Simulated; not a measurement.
## Single-point calculation, with input and output: NiO$_{2}$

NiO$_{2}$ (C2/m, 3 atoms in the cell), computed with DFT PBE+U, scalar-relativistic, plane waves, PAW, Ueff = 7.2 eV on Ni d, no spin polarisation.

The structure derives from an entry of the Crystallography Open Database. It belongs to a series of runs on one base structure; here: no spin polarisation. Figures and captions count atoms from 1; the log counts them from 0 in places.

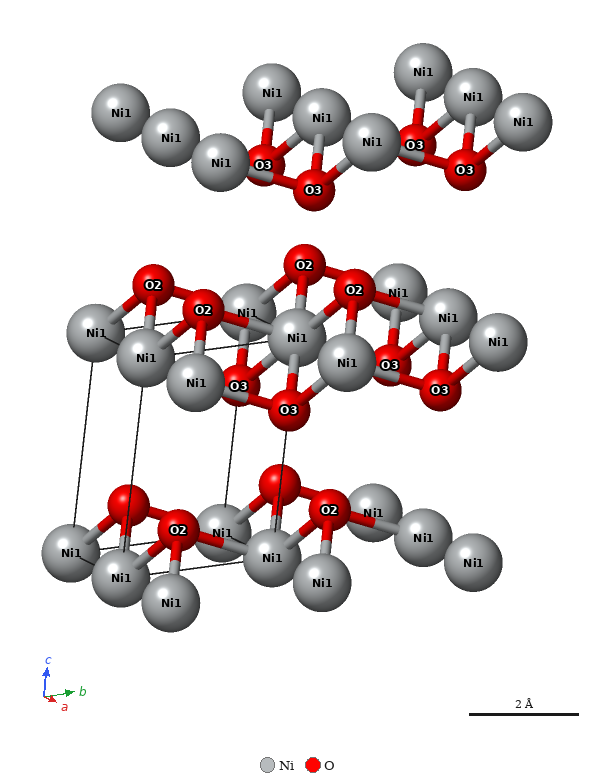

Figure 1. The structure (ball-and-stick view of the reduced cell, repeated 2 × 2 × 2, seen slightly off an axis; atoms are numbered from 1 in the order of the input). Near neighbours in the crystal (not all of them lie inside the picture): Ni has 6 O at 1.92 Å; O has 3 Ni at 1.92 Å.

Summary:

| quantity | value |
| --- | --- |
| outcome | converged |
| space group (tolerance 0.01 Å) | C2/m (12) |
| electrons treated | 30 |
| free energy | −6967.8987 eV |
| Fermi energy | 7.641 eV |
| gap on the k-point mesh | 0.91 eV |
| pressure | −8.36 GPa |
| largest force (length of the vector) | 0.621 eV/Å |
| hardware | 4 threads of AMD EPYC (Zen 3), 32 GiB of memory available, shared host |
| wall time | 3.9 s (CPU time 14 s) |
| peak memory | 0.53 GiB |

Input:
```yaml
crystal:
  lattice:
    - [2.506137649, -1.4475670752, -0.0027667097]
    - [2.506137649, 1.4475670752, -0.0027667097]
    - [-1.6575810744, 0.0, 4.2803568456]
  atoms:
    - { symbol: Ni, position: [0.0, 0.0, 0.0] }
    - { symbol: O, position: [0.7405084987, 0.7405084987, 0.2226171871] }
    - { symbol: O, position: [0.2594915013, 0.2594915013, 0.7773828129] }
basis:
  ecutwfc: 420
  ecutrho_ratio: 4
kpoints:
  mp_grid: { grid: [12, 12, 6] }
hamiltonian:
  xc: pbe
  hubbard: { sites: [{ species: Ni, l: d, u_eff: 7.2 }] }
scf:
  occupations: { method: gaussian, width: 0.05 }
output:
  forces: true
  stress: true
  eigenvalues: true
  populations: true
  hubbard: { sites: [{ species: Ni, l: d }] }
```

Run as:
```bash
dft run input.yaml --threads 4 --pin off --max-ram 9216MiB --backend cpu --events-out ev --progress --plain --runs-dir out
```

Log:
```
Ni: projections on atomic orbitals take those of the free atom [Ne] 3s2 3p6 3d8 4s2, of charge +0.00 (hamiltonian.pseudopotentials.projection_atoms); the dataset's partial waves leave at most 1.6e-6 of an orbital's norm unspanned inside its sphere
O: projections on atomic orbitals take those of the free atom [He] 2s2 2p4, of charge +0.00 (hamiltonian.pseudopotentials.projection_atoms); the dataset's partial waves leave at most 1.9e-8 of an orbital's norm unspanned inside its sphere
Engine: dft, x86_64-unknown-linux-gnu
Pseudopotentials: kind: paw
Pseudopotential: Ni, paw, valence charge 18, recommended cutoff 420 eV (normal), Ni.paw
Pseudopotential: O, paw, valence charge 6, recommended cutoff 420 eV (normal), O.paw
Functional definition: PBE
  parameter kappa = 0.804
  parameter beta = 0.06672455060314922
  exchange = pbe_x(kappa = kappa, mu = beta*pi^2/3)
  correlation = pbe_c(beta = beta)
Crystal: 3 atoms, lattice volume = 31.043 Å³
Basis set: ecut = 420 eV, 597 PW (Γ), exchange–correlation on 40×40×64 points (8 copies of the dense FFT grid, shifted against one another)
Bands: 19, of which v1, the nominal top of the filled ones, is band 15 counted from 1 (14 counted from 0)
Symmetry: 4 space group operations
Space group: C2/m (ITA 12), of the structure as read, at distance tolerance 3.1e-5 Å
k-points: 242 of 864
Non-local potential: Ni, projectors of the file, l = 0: 3, l = 1: 2, l = 2: 3, l = 3: 1
Non-local potential: O, projectors of the file, l = 0: 2, l = 1: 2, l = 2: 1
PAW form: soft (Blöchl's): semilocal exchange-correlation on the pseudo side does not see the compensation charge
PAW one-centre angular grid: Ni, 590 points (default); XC on 64 Gauss nodes
PAW one-centre angular grid: O, 110 points (default); XC on 64 Gauss nodes
Initial density: superposition of atomic densities (chi_scale 0.1, normalization cell, long waves of neutral atoms under a Hubbard term (reshape's long-wave potential 0.12 eV rms, cloud 1.90 Å wide))
Initial wavefunctions: pseudopotential atomic-orbital guess
Functional: x = pbe(κ = 0.804, μ = 0.2195149727645171), c = pbe(β = 0.06672455060314922)
SCF iter   1: F=—  HF=-6974.153474 eV  |F-HF|=—  |Δ(HF+E_count)|=         —  Δρ=4.40e-1  dr2=5.02e1  ethr=3.10e-3  ⟨swp⟩=5.3  Hψ=19325  notcnv=0
preconditioner: auto → LDOS  [metal: Δε(μ)=0.001 eV  Ē_g=13.842 eV  σ=0.050 eV  W_gap=0.01  n_scr=14 (ndim 8)  ℏωp=31.3 eV  f_vac=0.064  D(μ)=1.49/eV (n_scr^D=16)  β→1.0]
SCF iter   2: F=—  HF=-7086.406360 eV  |F-HF|=—  |Δ(HF+E_count)|=    1.12e2  Δρ=1.74e0  dr2=7.02e2  ethr=3.10e-3  ⟨swp⟩=11.1  Hψ=21813  notcnv=0  defer=191  recentre
SCF iter   3: F=—  HF=-6967.371308 eV  |F-HF|=—  |Δ(HF+E_count)|=    1.19e2  Δρ=1.47e-1  dr2=2.85e0  ethr=3.10e-3  ⟨swp⟩=5.7  Hψ=20540  notcnv=1  defer=13
SCF iter   4: F=—  HF=-6967.857860 eV  |F-HF|=—  |Δ(HF+E_count)|=   4.87e-1  Δρ=6.72e-2  dr2=1.00e0  ethr=3.10e-3  ⟨swp⟩=3.2  Hψ=11523  notcnv=0  defer=1
SCF iter   5: F=—  HF=-6968.010806 eV  |F-HF|=—  |Δ(HF+E_count)|=   1.53e-1  Δρ=7.08e-2  dr2=9.32e-1  ethr=3.10e-3  ⟨swp⟩=2.3  Hψ=7598  notcnv=0
SCF iter   6: F=—  HF=-6967.899432 eV  |F-HF|=—  |Δ(HF+E_count)|=   1.11e-1  Δρ=1.47e-2  dr2=4.86e-2  ethr=3.10e-3  ⟨swp⟩=2.6  Hψ=7910  notcnv=0
SCF iter   7: F=—  HF=-6967.898895 eV  |F-HF|=—  |Δ(HF+E_count)|=   5.36e-4  Δρ=5.71e-3  dr2=7.37e-3  ethr=1.62e-4  ⟨swp⟩=2.0  Hψ=7496  notcnv=0
SCF iter   8: F=—  HF=-6967.898733 eV  |F-HF|=—  |Δ(HF+E_count)|=   1.62e-4  Δρ=1.59e-3  dr2=4.46e-4  ethr=2.46e-5  ⟨swp⟩=2.3  Hψ=6922  notcnv=0  defer=1
SCF iter   9: F=—  HF=-6967.898717 eV  |F-HF|=—  |Δ(HF+E_count)|=   1.54e-5  Δρ=5.63e-4  dr2=4.84e-5  ethr=1.49e-6  ⟨swp⟩=1.2  Hψ=4636  notcnv=0
SCF iter  10: F=—  HF=-6967.898722 eV  |F-HF|=—  |Δ(HF+E_count)|=   5.22e-6  Δρ=7.32e-5  dr2=9.76e-7  ethr=1.61e-7  ⟨swp⟩=2.2  Hψ=6897  notcnv=0
SCF iter  11: F=-6967.898722 eV  HF=-6967.898722 eV  |F-HF|=1.85e-8  |Δ(HF+E_count)|=   1.55e-8  Δρ=9.00e-6  dr2=1.98e-8  ethr=3.33e-10  ⟨swp⟩=5.2  Hψ=27401  notcnv=0
SCF 1 converged in 11 iterations: F = -6967.898722 eV  dr2 = 1.98e-8
  greatest PAW one-centre occupation: 1.000 electrons in one spin orbital (limit 2), on the Ni atom at site 0 (counted from 0), in its partial waves of l = 0
```

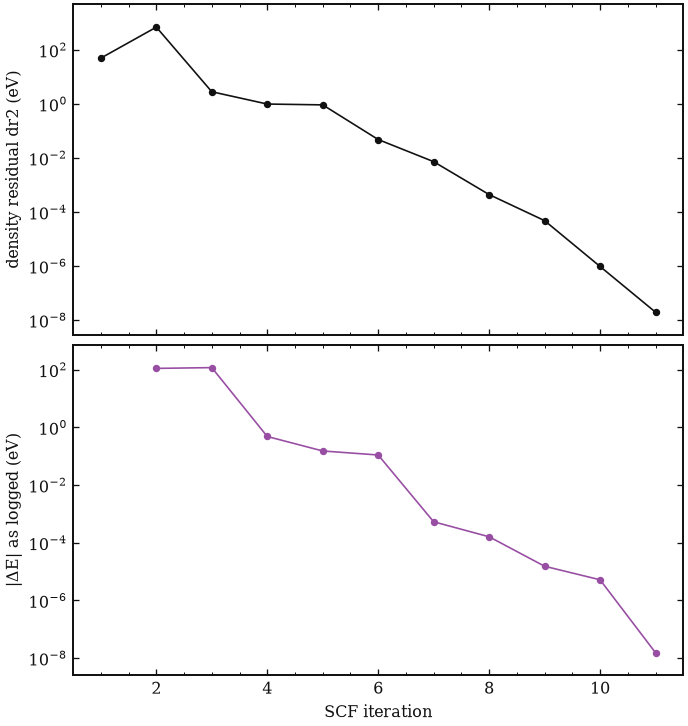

Figure 2. Convergence of the self-consistent field: density residual dr2 and size of the energy change against the SCF iteration. The residual comes down, with one marked jump up, by a factor of about 15, at step 2.

```
SCF converged after 11 iterations
Free energy (F): -6967.898722 eV
Harris-Foulkes:  -6967.898722 eV  (|F-HF|=1.85e-8)
Internal energy: -6967.898722 eV  (E = F + TS)
E sigma→0 (E₀):  -6967.898722 eV
Fermi energy:    7.641436 eV
--- Per-component energies (eV) ---
  E_band       = -508.316284
  E_kinetic    = 620.466050
  E_local      = -5594.685498  (includes V_loc(G=0)·N_el)
  E_nonlocal   = 725.029298
  E_hartree    = 2318.551180
  E_xc         = -229.610718
  E_vxc        = -293.954164  (∫ρ·V_xc dr)
  E_hubbard    = 3.651728  (on-site DFT+U / exact-exchange correction)
  E_vhub       = -22.279079  (the Hubbard potential's part of the band-sum identity)
  E_paw        = -1936.458485  (= ΣΔE_a)
  E_vpaw       = -580.009351  (= ΣTr[D̂ρ^β])
  E_aug_tail   = 0.005007  (compensation charges beyond the density's cutoff)
  E_ewald      = -2874.847284
  E_smearing   = -0.000000  (= −TS)
  E_closure    = 0.000000  (closes the sum)
  Σ components = -6967.898722   (vs F -6967.898722, Δ=0.00e0)
--- Forces (eV/Å), atoms counted from 1 ---
  atom   1  Ni    -0.00000000     0.00000000     0.00000000
  atom   2  O     -0.00283141     0.00000000    -0.62138993
  atom   3  O      0.00283141    -0.00000000     0.62138993
  max |Σ_I F_I| component: 7.69e-30 eV/Å
--- Stress (GPa, compression-positive) ---
      -11.765729      -0.000000      -0.027296
       -0.000000     -11.873884       0.000000
       -0.027296       0.000000      -1.429241
  P = ⅓ Tr σ = -8.3563 GPa (-83.563 kbar)
--- Band table (eV; the first three rows and the last of 242) ---
  k-point 0: bands = ["-96.1964", "-56.6595", "-56.6593", "-56.3223", "-11.6998", "-9.3319", "0.4441", "1.3975", "1.4011", "3.2115", "3.2122", "5.4025", "6.4195", "6.4205", "7.1663", "9.3169", "9.3210", "14.7953", "18.1237"]
  k-point 1: bands = ["-96.1964", "-56.6595", "-56.6593", "-56.3223", "-11.6447", "-9.4273", "0.6086", "1.3984", "1.4019", "3.2223", "3.2232", "5.3848", "6.3871", "6.3872", "6.8942", "9.3327", "9.3359", "15.1736", "18.0929"]
  k-point 2: bands = ["-96.1964", "-56.6595", "-56.6593", "-56.3223", "-11.5205", "-9.6289", "0.9645", "1.4004", "1.4036", "3.2448", "3.2459", "5.3642", "6.3222", "6.3245", "6.3369", "9.3638", "9.3653", "16.0703", "17.8577"]
  k-point 241: bands = ["-96.1936", "-56.6928", "-56.6674", "-56.3176", "-9.9526", "-9.9454", "0.1829", "2.1418", "2.2070", "3.3479", "3.3881", "3.8363", "4.9379", "5.1645", "5.5230", "8.4478", "9.1684", "20.0104", "20.1014"]
Occupation matrices written to [file]
--- Löwdin populations: 3 sites ---
  site symbol       q [e]
     0     Ni     16.7797
     1      O      6.5564
     2      O      6.5564
  spilling = 0.003583 (of n_electrons = 30.000000)
--- Occupation matrices: 1 shell (run DFT+U table (all-electron-ortho-atomic); ε = 2.77e-3) ---
  Ni0 d_3D: site group C2h (2/m)
  Ni0 d_3D -      Tr n = 4.1087  λ = 0.562 0.562 0.994 0.995 0.995  [2× xz 0.30 Ag(0.50) | 3× z2 0.33 Ag(0.67)]
  Tr n, λ and their labels are of the run-group-symmetrised matrices; stabiliser: 8 of 8 elements of G0×{1,Θ} (closed), max defect 3.0e-15 at τ = 5.9e-4
```

File populations.tsv:
```
# site	symbol	l	j	q
# orbitals = lowdin
# n_electrons = 30.000000
# spilling = 0.003583
# projection_atom_Ni: [Ne] 3s2 3p6 3d8 4s2
# projection_atom_O: [He] 2s2 2p4
0	Ni	0_3S	-	1.996787
0	Ni	0_4S	-	0.471127
0	Ni	1_3P	-	5.998810
0	Ni	2_3D	-	8.312930
1	O	0_2S	-	1.881406
1	O	1_2P	-	4.675019
2	O	0_2S	-	1.881406
2	O	1_2P	-	4.675019
```

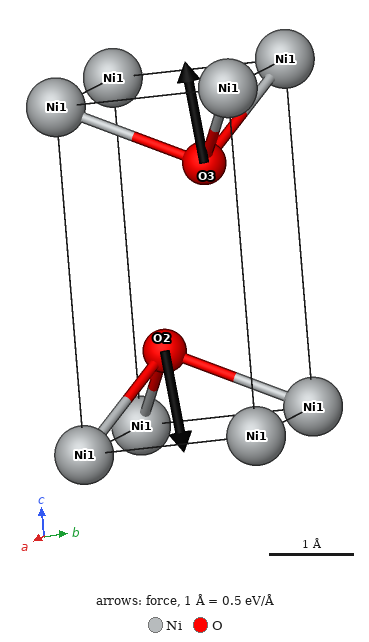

Figure 3. Forces on the atoms as black arrows (ball-and-stick view of the reduced cell, seen slightly off an axis; atoms are numbered from 1 in the order of the input). The largest act on O2, O3 (0.62 eV/Å). The geometry is not a stationary point of this energy.

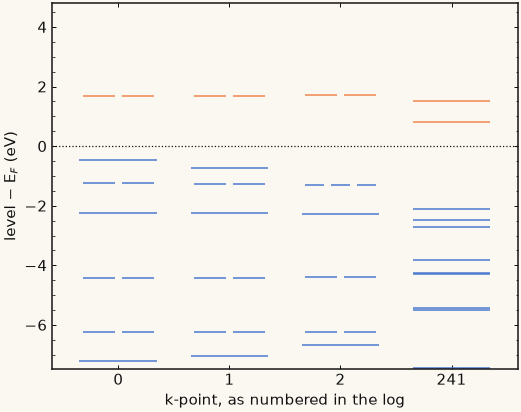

Figure 4. Kohn–Sham levels near the Fermi level (dotted) at the few k-points that the log prints; levels within 0.02 eV of each other stand side by side. Among these points the highest filled and lowest empty levels are 1.28 eV apart; the gap on the full mesh, 0.91 eV, has an edge at a point that isn't printed.
